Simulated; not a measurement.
# Li₂VO₂F: contact shifts fall as the crystal warms

Li₂VO₂F (space group C2/m, No. 12). Its V ions each carry a spin of 1, and some of their spin density reaches the other nuclei. That density was computed with PBEsol (U = 3.25 eV on V), relaxed atoms and all moments parallel, and scaled down to the polarisation that a field gives above the ordering temperature, as S(S + 1)/(T − θ), with θ set to zero, which leaves the size of the shifts rough.

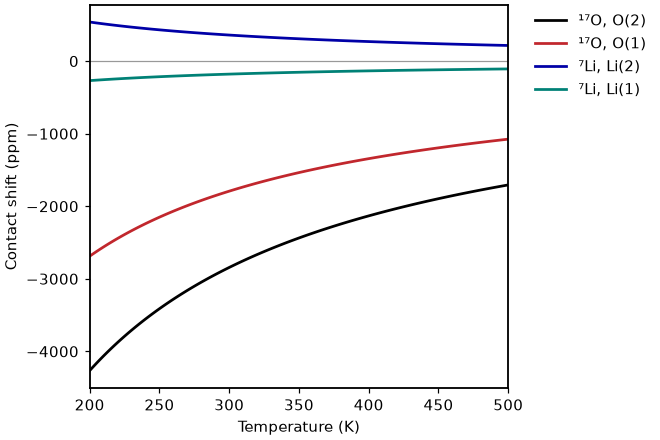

Of the nuclei drawn, O(2) shifts most, from −3880 ppm at 220 K to −1780 ppm at 480 K. Nearest V atoms: three at 2.04 Å from O(2); two at 1.99 Å from O(1). With θ = 0 each shift is proportional to 1/T, which is Curie's law; couplings between the moments change that. F is not drawn. Where the shift is negative, as on O(2), O(1) and Li(1), the spin density at the nucleus points against the moments. Ordinary chemical shifts hardly change with temperature, so such a plot tells the two apart. Orbital shifts and those from an anisotropic g aren't included. The moment is taken as spin alone, though V in this state can carry an orbital part. The run says nothing on whether this crystal structure is the stable one.

Cost of the run (SCF and fields at the nuclei, PBEsol+U, spin-polarised, Li2VO2F, 12 atoms, k-mesh 8×8×3, cutoff 420 eV): 92 s of wall time on 4 threads of Arm Neoverse V2, shared host.
